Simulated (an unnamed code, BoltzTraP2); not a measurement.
**Strain and the band edges of SnBr2**

Aim: how do the band edges of SnBr2 move and split under small strains? The cell was relaxed beforehand at this level; its volume lies 2.5 % under that of the starting entry.

Calculated with the unnamed code; DFT PBEsol, scalar-relativistic, plane waves, PAW.

## Step 1: The starting structure

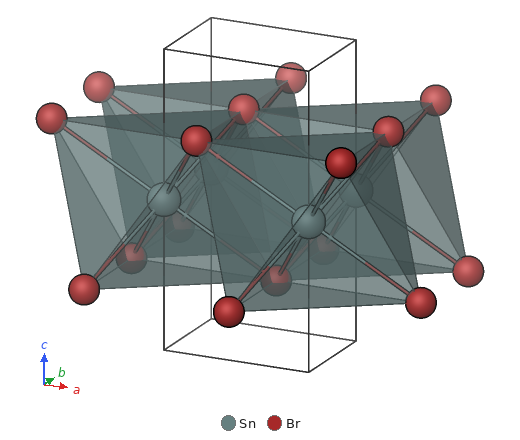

The cell as given, slightly off an axis (tin teal, bromine red). Some periodic images of atoms are drawn too.

## Step 2: Tight relaxation

The runs that follow take small differences, which need a base closer to rest than an ordinary relaxation gives.

The input, input.yaml:

```yaml
crystal:
  lattice:
    - [4.284954185, 0.0, 0.0]
    - [-2.1424770925, 3.7108791782, 0.0]
    - [0.0, 0.0, 6.5346409999]
  atoms:
    - { symbol: Sn, position: [0.0, 0.0, 0.5] }
    - { symbol: Br, position: [0.6666666667, 0.3333333333, 0.2457101607] }
    - { symbol: Br, position: [0.3333333333, 0.6666666667, 0.7542898393] }
kpoints:
  mp_grid: { grid: [9, 9, 4] }
hamiltonian:
  xc: pbesol
scf:
  occupations: { method: fixed }
output:
  forces: true
  stress: true
  eigenvalues: true
  write_density: true
  write_potential: true
  elf: true
  volumetric_format: npy
relax:
  adjacent_minimum: "off"
  f_tol: 0.001
  max_steps: 60
  cell: { stress_tol: 0.01 }
```

On the command line:

```console
dft run input.yaml --threads 2 --pin off --max-ram 5120MiB --backend cpu --events-out ev --progress --plain --runs-dir out
```

Numbers of over 12 decimals in the logs are rounded to 6 here.

Output:

```text
Engine: dft, aarch64-unknown-linux-gnu
Pseudopotentials: kind: paw
Pseudopotential: Sn, paw, valence charge 14, recommended cutoff 420 eV (normal), Sn.paw
Pseudopotential: Br, paw, valence charge 7, recommended cutoff 420 eV (normal), Br.paw
Functional definition: PBEsol
  exchange = pbesol_x
  correlation = pbesol_c
Crystal: 3 atoms, lattice volume = 103.907 Å³
[...]
F+E_penalty+E_count = -11424.91993963 eV   max|allowed force component| = 4.770e-4 eV/Å   (the final SCF, on the basis selected at the relaxed cell)
  cell:  # Å, volume = 103.8809 Å³
    - [4.284776, 0.0, 0.0]
    - [-2.142388, 3.710724, 0]
    - [0.0, 0, 6.533543]
  atoms:
    - { symbol: Sn, position: [0, 0.0, 0.500000] }
    - { symbol: Br, position: [0.666667, 0.333333, 0.245725] }
    - { symbol: Br, position: [0.333333, 0.666667, 0.754275] }
[key lines of the parts left out:]
SCF converged after 8 iterations
Free energy (F): -11424.919940 eV
Fermi energy:    3.433840 eV
P = ⅓ Tr σ = -0.0002 GPa (-0.002 kbar)
```

Elapsed: 7.9 s, on 2 threads of Arm Neoverse V2, shared host; peak memory 0.39 GiB.

Little changed from the start: no atom moved by 0.005 Å and no cell edge by 0.1 %.

This step gave:

| Property | Result |
| --- | --- |
| free energy | -11424.9199 eV |
| pressure | -2.25e-4 GPa |
| energy per atom | -3808.3066 eV |
| volume per atom | 34.63 Å³ |
| VBM k | 0.3333, 0.3333, -0.5 |
| CBM k | 0, 0, -0.5 |
| gap on the ground-state mesh | 1.785 eV |
| direct gap on the ground-state mesh | 1.996 eV |

## Step 3: Effective masses

The curvature is taken from levels at small steps around each extremum, in 13 directions and at two step lengths.

The input, input.yaml:

```yaml
crystal:
  lattice:
    - [4.2847755372, 0.0, 0.0]
    - [-2.1423877686, 3.7107244647, 0.0]
    - [0.0, 0.0, 6.5335431391]
  atoms:
    - { symbol: Sn, position: [0.0, 0.0, 0.5] }
    - { symbol: Br, position: [0.6666666667, 0.3333333333, 0.2457250818] }
    - { symbol: Br, position: [0.3333333333, 0.6666666667, 0.7542749182] }
kpoints:
  mp_grid: { grid: [9, 9, 4] }
hamiltonian:
  xc: pbesol
scf:
  occupations: { method: gaussian, width: 0.01 }
  n_extra_bands: 9
output:
  eigenvalues: true
  eigenstates:
    kpoints:
      - [0.0, 0.0, -0.5]
      - [0.005455546, -0.002727773, -0.5]
      - [0.0, 0.004724641, -0.5]
      - [0.0, 0.0, -0.491681235]
      - [0.003857653, 0.001411999, -0.5]
      - [0.003857653, -0.005269652, -0.5]
      - [0.003857653, -0.001928827, -0.494117745]
      - [0.003857653, -0.001928827, -0.505882255]
      [... 151 more points cut here ...]
checkpoint:
  read: start.run
  write: ck
  compress: false
  write_wavefunctions: false
  write_every: 100000
```

Output:

```text
Warning: checkpoint.read: basis.xc_grid differs: saved 2, current 1 (points along each axis for each point of the dense box; where the key is left out runs that use forces, runs that use the stress, dielectric runs by a finite field, finite-displacement phonons, runs of phonons.displacement_patterns under a GGA or a meta-GGA, phonons by method: dfpt, dielectric runs by the response, runs on support functions, runs on [...]
[...]
--- Band table (eV; the first three rows and the last of 43) ---
  k-point 0: bands = [... 10 lower, 1.6091, 1.6091, 1.9677, 2.2616, 5.4753, 6.9632, 6.9632, 10.1813, ... 5 higher]
  k-point 1: bands = [... 10 lower, 1.5107, 1.6779, 1.6779, 2.8756, 5.3568, 6.8984, 6.8984, 10.4611, ... 5 higher]
  k-point 2: bands = [... 10 lower, 1.4825, 1.7164, 1.7164, 3.2232, 5.2193, 6.8360, 6.8360, 10.7802, ... 5 higher]
  k-point 42: bands = [... 10 lower, 0.1587, 1.8059, 1.8059, 3.4338, 6.8965, 6.8965, 7.7645, 11.1271, ... 5 higher]
[key lines of the parts left out:]
SCF converged after 3 iterations
Free energy (F): -11424.920017 eV
Fermi energy:    4.326594 eV
```

Elapsed: 8.2 s, on 2 threads; peak memory 0.42 GiB; 16 s of CPU time.

This step gave:

```yaml
free_energy: -11424.9200 eV
energy_per_atom: -3808.3067 eV
gap: 1.786 eV
least_direct_gap_at_the_extrema: 1.996 eV
```

Principal masses from central differences at 0.008 and 0.03 1/Å; none where several bands meet, where no mass tensor could be fitted or where the gap at the point is too small for a parabola. Band extrema:

```
      band          point      k1      k2       k3  valleys in the zone  degeneracy  E - E_VBM (eV)  direct gap there (eV)  m1 (m_e)  m2 (m_e)  m3 (m_e)  DOS mass of one valley (m_e)  conductivity mass (m_e)  non-parabolicity (1/eV)
conduction              A       0       0     -0.5                    1           1           1.786                  1.996     0.289     0.289      1.19                         0.464                    0.387                        -
   valence              H  0.3333  0.3333     -0.5                    2           1               0                  3.463     0.874     0.874     0.946                         0.897                    0.896                        -
   valence  (0,0.25,-0.2)  0.0019  0.2468  -0.1958                    6           1         -0.1381                  2.613     0.533      1.37       5.8                          1.62                     1.08                        -
```

The refined gap is 1.786 eV, within a few meV of the value on the ground-state mesh.

## Step 4: Strained cell: uniform, +0.5 %

Uniform scaling of the cell gives the volume potentials and the stiffness against it.

The cell differs from the one that the last finished run ended in (a 4.285 → 4.306 Å, b 4.285 → 4.306 Å, c 6.534 → 6.566 Å).

The input, input.yaml:

```yaml
crystal:
  lattice:
    - [4.3061994148, 0.0, 0.0]
    - [-2.1530997074, 3.729278087, 0.0]
    - [0.0, 0.0, 6.5662108548]
  atoms:
    - { symbol: Sn, position: [0.0, 0.0, 0.5] }
    - { symbol: Br, position: [0.6666666667, 0.3333333333, 0.2457250818] }
    - { symbol: Br, position: [0.3333333333, 0.6666666667, 0.7542749182] }
kpoints:
  mp_grid: { grid: [6, 6, 4] }
hamiltonian:
  xc: pbesol
scf:
  occupations: { method: gaussian, width: 0.01 }
  n_extra_bands: 6
output:
  forces: true
  stress: true
  eigenvalues: true
  eigenstates: { kpoints: [[0.0, 0.0, 0.5], [0.333333333, 0.333333333, 0.5]] }
  write_potential: true
  volumetric_format: npy
relax:
  adjacent_minimum: "off"
  f_tol: 0.002
  max_steps: 30
```

Output:

```text
[...]
k-point 23: bands = [... 10 lower, 0.0564, 1.6670, 1.6670, 3.2779, 6.7947, 6.7947, 7.5974, 10.9865, ... 2 higher]
--- Relaxed structure (4 steps of the walk, 4 accepted, 0 SCFs on fresh bases) ---
  F+E_penalty+E_count = -11424.91902382 eV   max|allowed force component| = 3.937e-4 eV/Å
  atoms:
    - { symbol: Sn, position: [0, 0, 0.5] }
    - { symbol: Br, position: [0.666667, 0.333333, 0.248779] }
    - { symbol: Br, position: [0.333333, 0.666667, 0.751221] }
[key lines of the parts left out:]
SCF converged after 3 iterations
Free energy (F): -11424.919024 eV
Fermi energy:    4.166020 eV
P = ⅓ Tr σ = -0.1434 GPa (-1.434 kbar)
```

The job ended after 5.7 s (2 threads; peak memory 0.37 GiB).

Relaxation path:

```
step  energy less that of the first step (eV)  largest force component (eV/Å)
   1                                   0.0000                          0.0778
   2                                  -0.0014                          0.0279
   3                                  -0.0016                          0.0004
   4                                  -0.0016                          0.0004
```

The run keeps the 12 symmetry operations that it works with, so distortions that break them were not tested.

The atoms that moved most (Å):

```
atom     dx     dy      dz  length
 Br2  0.000  0.000   0.020   0.020
 Br3  0.000  0.000  -0.020   0.020
```

Final coordinates:

```xyz
3
Lattice="4.3062 0.0000 0.0000 -2.1531 3.7293 0.0000 0.0000 0.0000 6.5662" Properties=species:S:1:pos:R:3 pbc="T T T"
Sn    0.0000    0.0000    3.2831
Br    2.1531    1.2431    1.6335
Br    0.0000    2.4862    4.9327
```

From the run's Fermi level; bands 1 to 14 are filled. Levels at the listed points:

```
    k1      k2   k3  band 12 (eV)  band 13 (eV)  band 14 (eV)  band 15 (eV)  band 16 (eV)  band 17 (eV)
     0       0  0.5         -2.61         -2.61        -1.148         0.888         2.499         2.499
0.3333  0.3333  0.5        -2.499        -2.499       -0.8881         2.629         2.629         3.431
```

The pressure is -0.14 GPa.

First to last step the energy falls by 0.002 eV; the largest move, 0.020 Å, is that of Br2 and 1 other atom alike.

## Step 5: Strained cell: uniform, -0.5 %

The opposite sign, so that central differences cancel the even orders.

The cell differs from the one that the last finished run ended in (a 4.306 → 4.263 Å, b 4.306 → 4.263 Å, c 6.566 → 6.501 Å).

Edit input.yaml of step 4 so:

```diff
@@ -2,5 +2,5 @@
   lattice:
-    - [4.3061994148, 0.0, 0.0]
-    - [-2.1530997074, 3.729278087, 0.0]
-    - [0.0, 0.0, 6.5662108548]
+    - [4.2633516595, 0.0, 0.0]
+    - [-2.1316758297, 3.6921708424, 0.0]
+    - [0.0, 0.0, 6.5008754234]
   atoms:
```

Output:

```text
[...]
Crystal: 3 atoms, lattice volume = 102.330 Å³
Basis set: ecut = 420 eV, 1959 PW (Γ), exchange–correlation on 60×60×90 points (8 copies of the dense FFT grid, shifted against one another)
Bands: 20, of which v1, the nominal top of the filled ones, is band 14 counted from 1 (13 counted from 0)
Symmetry: 12 space group operations
[...]
k-point 23: bands = [... 10 lower, 0.2635, 1.9502, 1.9502, 3.5929, 6.9976, 6.9976, 7.9313, 11.2735, ... 2 higher]
--- Relaxed structure (4 steps of the walk, 4 accepted, 0 SCFs on fresh bases) ---
  F+E_penalty+E_count = -11424.91902149 eV   max|allowed force component| = 5.004e-4 eV/Å
  atoms:
    - { symbol: Sn, position: [0, 0, 0.500000] }
    - { symbol: Br, position: [0.666667, 0.333333, 0.242591] }
    - { symbol: Br, position: [0.333333, 0.666667, 0.757409] }
[key lines of the parts left out:]
SCF converged after 3 iterations
Free energy (F): -11424.919021 eV
Fermi energy:    4.490676 eV
P = ⅓ Tr σ = 0.1498 GPa (1.498 kbar)
```

It took 5.7 s on 2 threads; peak memory 0.36 GiB.

Relaxation path:

```
step  energy less that of the first step (eV)  largest force component (eV/Å)
   1                                   0.0000                          0.0835
   2                                  -0.0014                          0.0371
   3                                  -0.0017                          0.0005
   4                                  -0.0017                          0.0005
```

The run keeps the 12 symmetry operations that it works with, so distortions that break them were not tested.

The atoms that moved most (Å):

```
atom     dx     dy      dz  length
 Br3  0.000  0.000   0.020   0.020
 Br2  0.000  0.000  -0.020   0.020
```

The relaxed structure:

```xyz
3
Lattice="4.2634 0.0000 0.0000 -2.1317 3.6922 0.0000 0.0000 0.0000 6.5009" Properties=species:S:1:pos:R:3 pbc="T T T"
Sn    0.0000    0.0000    3.2504
Br    2.1317    1.2307    1.5771
Br    0.0000    2.4614    4.9238
```

From the run's Fermi level; bands 1 to 14 are filled. Levels at the listed points:

```
    k1      k2   k3  band 12 (eV)  band 13 (eV)  band 14 (eV)  band 15 (eV)  band 16 (eV)  band 17 (eV)
     0       0  0.5        -2.609        -2.609        -1.057        0.8978          2.52          2.52
0.3333  0.3333  0.5        -2.541        -2.541       -0.8978         2.507         2.507         3.441
```

The pressure is 0.15 GPa.

From the first step to the last the energy fell by 0.002 eV, and the largest move was 0.020 Å (Br3 and 1 other atom alike).

## Step 6: Strained cell: along x, +0.5 %

A stretch along x gives the potentials and stresses for that axis.

The cell differs from the one that the last finished run ended in (a 4.263 → 4.306 Å, b 4.263 → 4.290 Å, c 6.501 → 6.534 Å).

Edit input.yaml of step 5 so:

```diff
@@ -2,5 +2,5 @@
   lattice:
-    - [4.2633516595, 0.0, 0.0]
-    - [-2.1316758297, 3.6921708424, 0.0]
-    - [0.0, 0.0, 6.5008754234]
+    - [4.3061994148, 0.0, 0.0]
+    - [-2.1530997074, 3.7107244647, 0.0]
+    - [0.0, 0.0, 6.5335431391]
   atoms:
```

Output:

```text
[...]
Crystal: 3 atoms, lattice volume = 104.400 Å³
Basis set: ecut = 420 eV, 1999 PW (Γ), exchange–correlation on 60×60×90 points (8 copies of the dense FFT grid, shifted against one another)
Bands: 20, of which v1, the nominal top of the filled ones, is band 14 counted from 1 (13 counted from 0)
Symmetry: 4 space group operations
[...]
k-point 46: bands = [... 10 lower, 0.5853, 1.3489, 1.7198, 3.1295, 6.5417, 7.3736, 7.6489, 9.5614, ... 2 higher]
--- Relaxed structure (3 steps of the walk, 3 accepted, 0 SCFs on fresh bases) ---
  F+E_penalty+E_count = -11424.91952518 eV   max|allowed force component| = 1.104e-3 eV/Å
  atoms:
    - { symbol: Sn, position: [0, 0.0, 0.5] }
    - { symbol: Br, position: [0.666136, 0.332272, 0.246668] }
    - { symbol: Br, position: [0.333864, 0.667728, 0.753332] }
[key lines of the parts left out:]
SCF converged after 4 iterations
Free energy (F): -11424.919525 eV
Fermi energy:    4.271395 eV
P = ⅓ Tr σ = -0.0631 GPa (-0.631 kbar)
```

Wall time 8.3 s (2 threads); peak memory 0.39 GiB; 16 s of CPU time.

Step by step:

```
step  energy less that of the first step (eV)  largest force component (eV/Å)
   1                                   0.0000                          0.0237
   2                                  -0.0002                          0.0091
   3                                  -0.0002                          0.0011
```

Forces are held to the 4 operations that the run works with; a distortion that breaks them can't arise in this run.

Final coordinates:

```cif
data_structure
_symmetry_space_group_name_H-M 'P 1'
_symmetry_Int_Tables_number 1
_cell_length_a 4.3062
_cell_length_b 4.2901
_cell_length_c 6.5335
_cell_angle_alpha 90.000
_cell_angle_beta 90.000
_cell_angle_gamma 120.124
_cell_volume 104.40
loop_
_atom_site_label
_atom_site_type_symbol
_atom_site_fract_x
_atom_site_fract_y
_atom_site_fract_z
_atom_site_occupancy
Sn1 Sn 0.00000 0.00000 0.50000 1
Br2 Br 0.66614 0.33227 0.24667 1
Br3 Br 0.33386 0.66773 0.75333 1
```

From the run's Fermi level; bands 1 to 14 are filled. Levels at the listed points:

```
    k1      k2   k3  band 12 (eV)  band 13 (eV)  band 14 (eV)  band 15 (eV)  band 16 (eV)  band 17 (eV)
     0       0  0.5        -2.617        -2.604         -1.12        0.8874         2.493         2.509
0.3333  0.3333  0.5        -2.508        -2.504       -0.8874         2.586         2.605         3.432
```

## Step 7: Strained cell: along x, -0.5 %

The opposite sign, so that central differences cancel the even orders.

The cell differs from the one that the last finished run ended in (a 4.306 → 4.263 Å, b 4.290 → 4.279 Å, γ 120.1 → 119.9°).

Edit input.yaml of step 6 so:

```diff
@@ -2,4 +2,4 @@
   lattice:
-    - [4.3061994148, 0.0, 0.0]
-    - [-2.1530997074, 3.7107244647, 0.0]
+    - [4.2633516595, 0.0, 0.0]
+    - [-2.1316758297, 3.7107244647, 0.0]
     - [0.0, 0.0, 6.5335431391]
```

Output:

```text
[...]
Crystal: 3 atoms, lattice volume = 103.361 Å³
Basis set: ecut = 420 eV, 1987 PW (Γ), exchange–correlation on 60×60×90 points (8 copies of the dense FFT grid, shifted against one another)
Bands: 20, of which v1, the nominal top of the filled ones, is band 14 counted from 1 (13 counted from 0)
Symmetry: 4 space group operations
[...]
k-point 46: bands = [... 10 lower, 0.6615, 1.4171, 1.7936, 3.2119, 6.6180, 7.4328, 7.7449, 9.6304, ... 2 higher]
--- Relaxed structure (3 steps of the walk, 3 accepted, 0 SCFs on fresh bases) ---
  F+E_penalty+E_count = -11424.91951495 eV   max|allowed force component| = 1.196e-3 eV/Å
  atoms:
    - { symbol: Sn, position: [0, 0, 0.5] }
    - { symbol: Br, position: [0.667199, 0.334399, 0.244711] }
    - { symbol: Br, position: [0.332801, 0.665601, 0.755289] }
[key lines of the parts left out:]
SCF converged after 4 iterations
Free energy (F): -11424.919515 eV
Fermi energy:    4.381737 eV
P = ⅓ Tr σ = 0.0584 GPa (0.584 kbar)
```

The job ended after 8.3 s (2 threads; peak memory 0.39 GiB; 16 s of CPU time).

Relaxation path:

```
step  energy less that of the first step (eV)  largest force component (eV/Å)
   1                                   0.0000                          0.0263
   2                                  -0.0002                          0.0109
   3                                  -0.0002                          0.0012
```

The run keeps the 4 symmetry operations that it works with, so distortions that break them were not tested.

Final coordinates:

```cif
data_structure
_symmetry_space_group_name_H-M 'P 1'
_symmetry_Int_Tables_number 1
_cell_length_a 4.2634
_cell_length_b 4.2794
_cell_length_c 6.5335
_cell_angle_alpha 90.000
_cell_angle_beta 90.000
_cell_angle_gamma 119.876
_cell_volume 103.36
loop_
_atom_site_label
_atom_site_type_symbol
_atom_site_fract_x
_atom_site_fract_y
_atom_site_fract_z
_atom_site_occupancy
Sn1 Sn 0.00000 0.00000 0.50000 1
Br2 Br 0.66720 0.33440 0.24471 1
Br3 Br 0.33280 0.66560 0.75529 1
```

From the run's Fermi level; bands 1 to 14 are filled. Levels at the listed points:

```
    k1      k2   k3  band 12 (eV)  band 13 (eV)  band 14 (eV)  band 15 (eV)  band 16 (eV)  band 17 (eV)
     0       0  0.5        -2.614        -2.601        -1.085        0.8984          2.51         2.527
0.3333  0.3333  0.5        -2.536        -2.532       -0.8985         2.532         2.552         3.443
```

First to last step the energy falls by 0.000 eV; the largest move, 0.008 Å, is that of Br3 and 1 other atom alike.

## Step 8: Strained cell: along z, +0.5 %

A stretch along z gives the potentials and stresses for that axis.

The cell differs from the one that the last finished run ended in (a 4.263 → 4.285 Å, c 6.534 → 6.566 Å; other edges change by under 0.2 %).

Edit input.yaml of step 7 so:

```diff
@@ -2,5 +2,5 @@
   lattice:
-    - [4.2633516595, 0.0, 0.0]
-    - [-2.1316758297, 3.7107244647, 0.0]
-    - [0.0, 0.0, 6.5335431391]
+    - [4.2847755372, 0.0, 0.0]
+    - [-2.1423877686, 3.7107244647, 0.0]
+    - [0.0, 0.0, 6.5662108548]
   atoms:
```

Output:

```text
[...]
Crystal: 3 atoms, lattice volume = 104.400 Å³
Basis set: ecut = 420 eV, 1995 PW (Γ), exchange–correlation on 60×60×90 points (8 copies of the dense FFT grid, shifted against one another)
Bands: 20, of which v1, the nominal top of the filled ones, is band 14 counted from 1 (13 counted from 0)
Symmetry: 12 space group operations
[...]
k-point 23: bands = [... 10 lower, 0.1196, 1.7471, 1.7471, 3.3763, 6.8519, 6.8519, 7.7190, 11.0760, ... 2 higher]
--- Relaxed structure (3 steps of the walk, 3 accepted, 0 SCFs on fresh bases) ---
  F+E_penalty+E_count = -11424.91965622 eV   max|allowed force component| = 8.168e-5 eV/Å
  atoms:
    - { symbol: Sn, position: [0, 0, 0.500000] }
    - { symbol: Br, position: [0.666667, 0.333333, 0.246861] }
    - { symbol: Br, position: [0.333333, 0.666667, 0.753139] }
[key lines of the parts left out:]
SCF converged after 4 iterations
Free energy (F): -11424.919656 eV
Fermi energy:    4.274996 eV
P = ⅓ Tr σ = -0.0227 GPa (-0.227 kbar)
```

Run time: 4.8 s. Hardware: 2 threads; peak memory 0.36 GiB.

From the run's Fermi level; bands 1 to 14 are filled. Levels at the listed points:

```
    k1      k2   k3  band 12 (eV)  band 13 (eV)  band 14 (eV)  band 15 (eV)  band 16 (eV)  band 17 (eV)
     0       0  0.5        -2.607        -2.607        -1.113        0.8986         2.516         2.516
0.3333  0.3333  0.5        -2.528        -2.528       -0.8987         2.577         2.577         3.444
```

(Part 1 of 2 ends here.)

[Launcher and loader lines and one remark on files are left out of these logs.]

[Logs are printed without paths, hosts, clocks, repeated set-up lines and the standing remarks that a program may print on its own settings, such as how far it seeks lower states.]

[Hosts, paths, dates, database ids (printed as entryN), source tags and the programs' standing remarks are cut or masked in the printed files.]
